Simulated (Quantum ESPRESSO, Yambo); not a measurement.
# Excitons of CaF2 (Fluorite) on ever denser meshes, part 5 of 5

Wanted: excitons and ε₂ of CaF2 (Fluorite), with cost.

Quantum ESPRESSO 7.5 and Yambo 5.3.0; PBE and many-body steps on it, plane waves. Known limits of the many-body steps: not at the basis limit; coarse k mesh; bindings not settled in the k mesh.

So far. Step 23 (k mesh (12×12×12)): The lowest state lies at 9.245 eV, 1.306 eV under the direct gap. Step 24 (Triplet (no exchange term)): The lowest triplet lies at 9.151 eV; without spin-orbit coupling triplets are dark, so no spectrum is read.

**25. Spectrum in a wider window**

Level of this step: Bethe-Salpeter equation on PBE with a scissors shift, plane waves, norm-conserving pseudopotentials (Yambo).

Input file bse17.in:

```
optics
bss
bse
em1s
dipoles
rim_cut
RandQpts= 1000000
RandGvec= 1 RL
Chimod= "HARTREE"
BSKmod= "SEX"
BSEmod= "resonant"
BSSmod= "h"
BSENGexx= 20 Ry
BSENGBlk= 4 Ry
% BSEQptR
 1 | 1 |
%
% BSEBands
 10 | 16 |
%
% BEnRange
 0 | 16 | eV
%
% BDmRange
 0.1 | 0.1 | eV
%
BEnSteps= 161
% BLongDir
 1 | 0 | 0 |
%
% BndsRnXs
 2 | 21 |
%
NGsBlkXs= 4 Ry
% LongDrXs
 1 | 1 | 1 |
%
% KfnQP_E
 2.966 | 1.0 | 1.0 |
%
BSHayTrs= -0.02
FFTGvecs= 32 Ry
```

Run with:

```bash
> OMP_NUM_THREADS=1 mpirun -n 8 yambo -F bse17.in -J bse17,bse15_W -C bse17 > bse17.log
```

The program printed:

```text
 Yambo, version 5.3.0

 [02] CORE Variables Setup
 =========================

  [... cell, symmetries and grids as in the set-up ...]

  [02.05] Energies & Occupations
  ==============================

  [X] === General ===
  [X] Electronic Temperature                        :  0.000000  0.000000 [eV K]
  [X] Bosonic    Temperature                        :  0.000000  0.000000 [eV K]
  [X] Finite Temperature mode                       : no
  [X] El. density                                   :  0.58914E+24 [cm-3]
[...]
[07] Static Dielectric Matrix
 =============================

    [08.01.05.02] Main kernel loop
    ==============================

    [08.01.05.03] Wave-Function Phases
    ==================================

    [BSE] WF phases found       :  52.02960 [o/o]

   [08.01.06] BSE solver(s) @q1
   ============================

   [08.01.07] Haydock Solver in the optics basis @q1 using the hermitian scheme
   ============================================================================

   Accuracy (requested)      : -0.020000 [o/o]
   Accuracy (reached)        :  0.014933 [o/o]
   Iterations                :   38

 [11] Game Over & Game summary
```

This step gave:

```yaml
transitions_in_the_window: 20736
direct_gap_of_the_transition_levels: 10.55 eV
```

The program warns that the window of bands cuts a degenerate level, which breaks the symmetry of states and spectrum.

**26. The runs together**

```
                       run      mesh  transitions  broadening (eV)  direct gap (eV)  lowest state (eV)  binding (eV)  mesh cell's term (eV)  tallest peak (eV)  height
                  excitons     4×4×4         1536              0.1           10.551              8.985         1.566                  1.494               9.90    12.6
triplet (no exchange term)     4×4×4         1536              0.1           10.551              8.866         1.685                  1.494                  -       -
            k mesh (6×6×6)     6×6×6         2592              0.1           10.551              9.105         1.446                  0.995              10.00    3.76
triplet (no exchange term)     6×6×6         2592              0.1           10.551              9.014         1.537                  0.995                  -       -
            k mesh (8×8×8)     8×8×8         3072              0.1           10.551              9.228         1.323                  0.745               9.40    2.78
triplet (no exchange term)     8×8×8         3072              0.1           10.551              9.142         1.409                  0.745                  -       -
         k mesh (10×10×10)  10×10×10         3000              0.1           10.551              9.260         1.291                  0.596               9.40    2.55
triplet (no exchange term)  10×10×10         3000              0.1           10.551              9.168         1.383                  0.596                  -       -
         k mesh (12×12×12)  12×12×12         5184              0.1           10.551              9.245         1.306                  0.497               9.40    2.45
triplet (no exchange term)  12×12×12         5184              0.1           10.551              9.151         1.400                  0.497                  -       -
spectrum in a wider window  12×12×12        20736              0.1           10.551                  -             -                      -               9.20    6.87
```

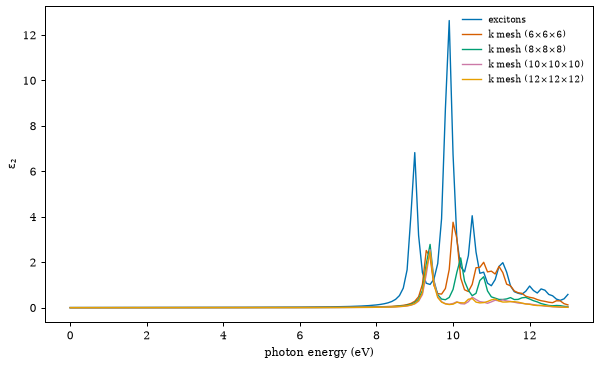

The spectra of the runs.

**27. Outcome**

* excitons: lowest state 8.985 eV (not settled in the k mesh)
* triplet (no exchange term): lowest state 8.866 eV (not settled in the k mesh)
* k mesh (6×6×6): lowest state 9.105 eV (not settled in the k mesh)
* triplet (no exchange term): lowest state 9.014 eV (not settled in the k mesh)
* k mesh (8×8×8): lowest state 9.228 eV (not settled in the k mesh)
* triplet (no exchange term): lowest state 9.142 eV (not settled in the k mesh)
* k mesh (10×10×10): lowest state 9.260 eV
* triplet (no exchange term): lowest state 9.168 eV
* k mesh (12×12×12): lowest state 9.245 eV
* triplet (no exchange term): lowest state 9.151 eV

On the 4×4×4 mesh the lowest exciton lies at 8.985 eV, 1.566 eV below the direct gap; one cell of the mesh carries a screened Coulomb term of 1.49 eV, so this binding is not shown settled. Between the two densest meshes the binding falls by -0.16 of the fall in the mesh cell's term (the screened Coulomb energy of a charge repeated on the supercell that the mesh stands for), so it has nearly stopped following the mesh. Triplet (no exchange term), against «excitons (4×4×4)»: the lowest state moves by −0.120 eV (keys changed: BSENGexx). Triplets are dark. k mesh (6×6×6), against «excitons (4×4×4)»: the lowest state moves by +0.120 eV (keys changed: BSEBands, the mesh and the band window). Triplet (no exchange term), against «k mesh (6×6×6)»: the lowest state moves by −0.091 eV (keys changed: BSENGexx). Triplets are dark. k mesh (8×8×8), against «k mesh (6×6×6)»: the lowest state moves by +0.123 eV (keys changed: BSEBands, the mesh and the band window). Triplet (no exchange term), against «k mesh (8×8×8)»: the lowest state moves by −0.087 eV (keys changed: BSENGexx). Triplets are dark. k mesh (10×10×10), against «k mesh (8×8×8)»: the lowest state moves by +0.032 eV (keys changed: BSEBands, the mesh and the band window). Triplet (no exchange term), against «k mesh (10×10×10)»: the lowest state moves by −0.093 eV (keys changed: BSENGexx). Triplets are dark. k mesh (12×12×12), against «k mesh (10×10×10)»: the lowest state moves by −0.015 eV. Triplet (no exchange term), against «k mesh (12×12×12)»: the lowest state moves by −0.094 eV (keys changed: BSENGexx). Triplets are dark. A rigid shift treats all transitions alike. In the G0W0 table the openings from the upper filled bands to the empty bands at the same k run from +2.97 to +5.38 eV (median +4.89), where the shift is +2.97 eV, so peaks stand off by such differences. Lines within a few meV of each other can be one level split by numerical noise, or distinct levels. Screening is static and electronic alone, and only transitions inside the band window count. The 4×4×4 mesh is coarse for this cell, which bears on the long-range parts of exchange and screening.

[Paths, hosts, dates, memory and timing lines, banners, echoed tables and standing remarks are left out of the program output.]

[Logs are printed without paths, hosts, clocks, repeated set-up lines and the standing remarks that a program may print on its own settings, such as how far it seeks lower states.]

[Runs of the session that timed out or met a known fault of the program may be left out.]

[Hosts, paths, dates, database ids (printed as entryN), source tags and the programs' standing remarks are cut or masked in the printed files.]
